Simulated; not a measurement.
# Energy of WS2 along a strain of the cell

System: WS2 (Pm, 3 atoms in the cell).
Method: DFT r2SCAN, scalar-relativistic, plane waves, PAW, no spin polarisation.

The 8 runs differ only in the geometry, by a strain of the cell at fixed fractional positions. Against run 5, the strain is εxx = −0.02 η, εxy = η and εyy = −0.02 η. The structure derives from a Materials Project entry.

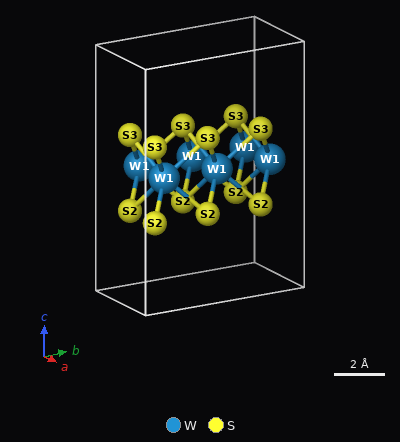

Figure 1. The structure of run 5 (ball-and-stick view of the 2 × 3 repeat of the cell, with the vacuum cut short, seen slightly off an axis; atoms are numbered from 1 in the order of the input).

### Input of run 5
```yaml
crystal:
  lattice:
    - [3.1835163552, 0.0596909317, 0.0]
    - [-1.5400643144, 2.7271605711, 0.0]
    - [0.0, 0.0, 16.95057789]
  atoms:
    - { symbol: W, position: [0.3333333333, 0.6666666667, 0.0] }
    - { symbol: S, position: [0.6666666667, 0.3333333333, 0.90799949] }
    - { symbol: S, position: [0.6666666667, 0.3333333333, 0.09200051] }
basis:
  ecutwfc: 350.0
kpoints:
  mp_grid: { grid: [6, 6, 1] }
hamiltonian:
  xc: r2scan
scf:
  occupations: { method: gaussian, width: 0.05 }
output:
  forces: true
  stress: true
  eigenvalues: true
```

Command:
```bash
dft run input.yaml --threads 1 --pin off --max-ram 2560MiB --backend cpu --events-out ev --progress --plain --runs-dir out
```

Run 6 differs from it as follows:
```diff
-    - [3.1835163552, 0.0596909317, 0.0]
-    - [-1.5400643144, 2.7271605711, 0.0]
+    - [3.1835163552, 0.0994848861, 0.0]
+    - [-1.5056017389, 2.7072635939, 0.0]
```

### Results, with one run withheld

```csv
run,strain parameter η (%),"free energy per atom, from the lowest run given (meV)",pressure (GPa),gap on the mesh (eV)
1,−6.8774,57.08,0.40,1.89
2,−4.3765,13.57,0.03,1.90
3,−1.2504,0.00,−0.08,1.88
4,−0.6252,2.72,−0.06,1.89
5,0.0000,7.23,−0.02,1.89
6,1.2504,?,?,?
7,1.8757,31.70,0.19,1.90
8,2.5009,43.48,0.29,1.89
```

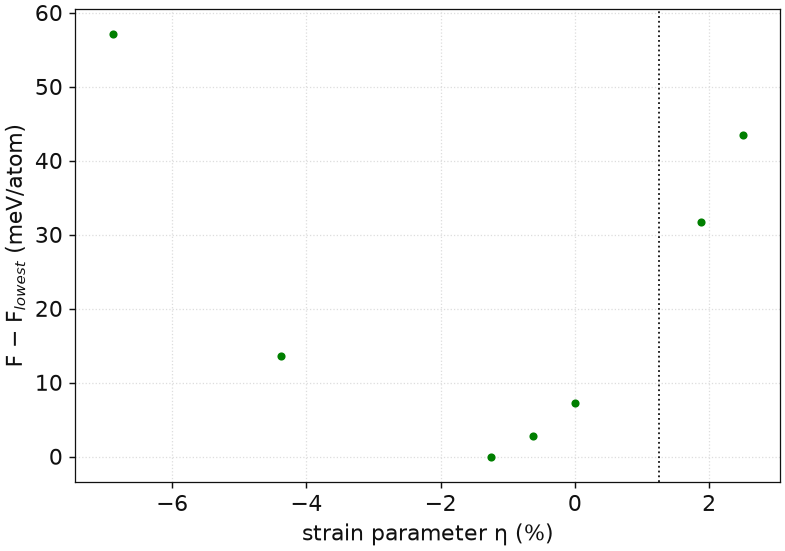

Figure 2. Free energy per atom of the runs given; the dotted line marks run 6.

Estimate the energy of run 6 from the others.

A cubic polynomial in the coordinate, fitted to the 7 runs given, misses them by at most 0.01 meV per atom. With x = η + 1.2504, it reads F = −0.0078215 + 2.9017 x + 2.3174 x² − 0.00022004 x³ (meV per atom). At run 6 it gives 21.74 meV per atom, and the run itself gives 21.73. The fit has its minimum at η = −1.8764 %.

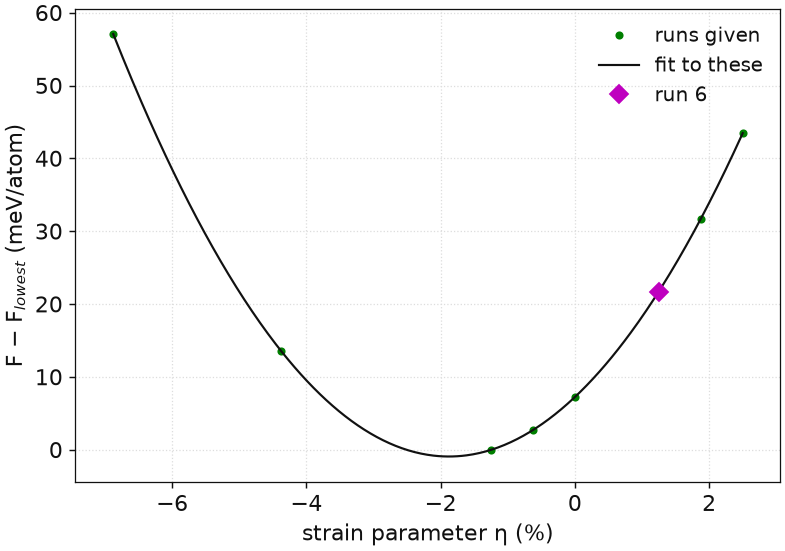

Figure 3. The fit and the withheld run.

### Output, shortened to warnings, some set-up lines, iterations and results (run 6)
```
Warning: basis.ecutwfc = 350 eV is below the records' recommended 500 eV, and the density's cutoff is lower with it unless basis.ecutrho_ratio is high enough to keep the records' density cutoff: compare with a run at a higher cutoff
Basis set: ecut = 350 eV, 2187 PW (Γ), exchange–correlation on 80×80×432 points (64 copies of the dense FFT grid, shifted against one another)
Symmetry: 2 space group operations
k-points: 20 of 36 (time reversal used)
Initial density: superposition of atomic densities (neutral atoms: chi_scale 0, normalization atom), corrected by the library's trained network
[...]
SCF iter   1: F=—  HF=-12211.458750 eV  |F-HF|=—  |Δ(HF+E_count)|=         —  Δρ=4.93e-3  dr2=3.47e-2  dr2_τ=8.96e-2  ethr=1.77e-3  ⟨swp⟩=9.3  Hψ=2473  notcnv=0
SCF iter   2: F=—  HF=-12211.539936 eV  |F-HF|=—  |Δ(HF+E_count)|=   8.12e-2  Δρ=4.74e-3  dr2=9.41e-2  dr2_τ=5.78e-3  ethr=1.33e-4  ⟨swp⟩=3.9  Hψ=1042  notcnv=0
SCF iter   3: F=—  HF=-12211.526820 eV  |F-HF|=—  |Δ(HF+E_count)|=   1.31e-2  Δρ=2.05e-3  dr2=3.61e-3  dr2_τ=2.83e-4  ethr=1.33e-4  ⟨swp⟩=3.0  Hψ=607  notcnv=0
SCF iter   4: F=—  HF=-12211.530254 eV  |F-HF|=—  |Δ(HF+E_count)|=   3.43e-3  Δρ=5.23e-4  dr2=3.86e-4  dr2_τ=4.94e-5  ethr=1.39e-5  ⟨swp⟩=2.3  Hψ=600  notcnv=0
SCF iter   5: F=—  HF=-12211.530409 eV  |F-HF|=—  |Δ(HF+E_count)|=   1.55e-4  Δρ=1.07e-4  dr2=3.01e-5  dr2_τ=1.14e-6  ethr=1.49e-6  ⟨swp⟩=2.8  Hψ=701  notcnv=0
SCF iter   6: F=—  HF=-12211.530409 eV  |F-HF|=—  |Δ(HF+E_count)|=   1.11e-7  Δρ=2.59e-5  dr2=4.69e-7  dr2_τ=3.49e-8  ethr=1.16e-7  ⟨swp⟩=2.3  Hψ=487  notcnv=0
SCF iter   7: F=-12211.530410 eV  HF=-12211.530410 eV  |F-HF|=3.43e-8  |Δ(HF+E_count)|=   8.39e-7  Δρ=5.33e-6  dr2=2.80e-8  dr2_τ=3.43e-9  ethr=3.85e-10  ⟨swp⟩=9.8  Hψ=2107  …
SCF 1 converged in 7 iterations: F = -12211.530410 eV  dr2 = 2.80e-8
SCF converged after 7 iterations
Free energy (F): -12211.530410 eV
Harris-Foulkes:  -12211.530410 eV  (|F-HF|=3.43e-8)
Internal energy: -12211.530410 eV  (E = F + TS)
E sigma→0 (E₀):  -12211.530410 eV
Fermi energy:    1.066892 eV
--- Per-component energies (eV) ---
  E_band       = -487.299756
  E_kinetic    = 666.393610
  E_local      = -12415.783985  (includes V_loc(G=0)·N_el)
  E_nonlocal   = 57.755302
  E_hartree    = 5887.655839
  E_xc         = -433.078098
  E_vxc        = -449.880818  (∫ρ·V_xc dr)
  E_paw        = -9812.210386  (= ΣΔE_a)
  E_vpaw       = -143.597373  (= ΣTr[D̂ρ^β])
  E_aug_tail   = -0.000187  (compensation charges beyond the density's cutoff)
  E_vtau       = 22.498442  (kinetic-family band-sum trace: ∫τ·v_τ [+ j·A + Jᵃ·Aᵃ] dr)
  E_ewald      = 3838.544977
  E_core_change = -0.807482  (= ΣΔE_core)
  E_smearing   = -0.000000  (= −TS)
  E_closure    = 0.000000  (closes the sum)
  Σ components = -12211.530410   (vs F -12211.530410, Δ=0.00e0)
--- Forces (eV/Å), atoms counted from 1 ---
  atom   1  W     -0.40086215     0.06008920     0.00000000
  atom   2  S      0.20041826    -0.03003981     0.00711131
  atom   3  S      0.20041826    -0.03003981    -0.00711131
  max |Σ_I F_I| component: 2.56e-5 eV/Å
--- Stress (GPa, compression-positive) ---
        0.103066      -2.336258       0.000000
       -2.336258       0.228152       0.000000
        0.000000       0.000000      -0.023476
  P = ⅓ Tr σ = 0.1026 GPa (1.026 kbar)
```

The program warns: the cutoff is below the recommended one. Spin–orbit coupling is left out, which matters for W.

Time and hardware: 8 timed runs behind this (r2SCAN single point; inputs of 3 atoms) took 4 to 4.2 s of wall time each (median 4.1 s), on one thread of AMD EPYC 9R45 (Zen 5). The hosts were shared, so the times are rough. The program was a development build.
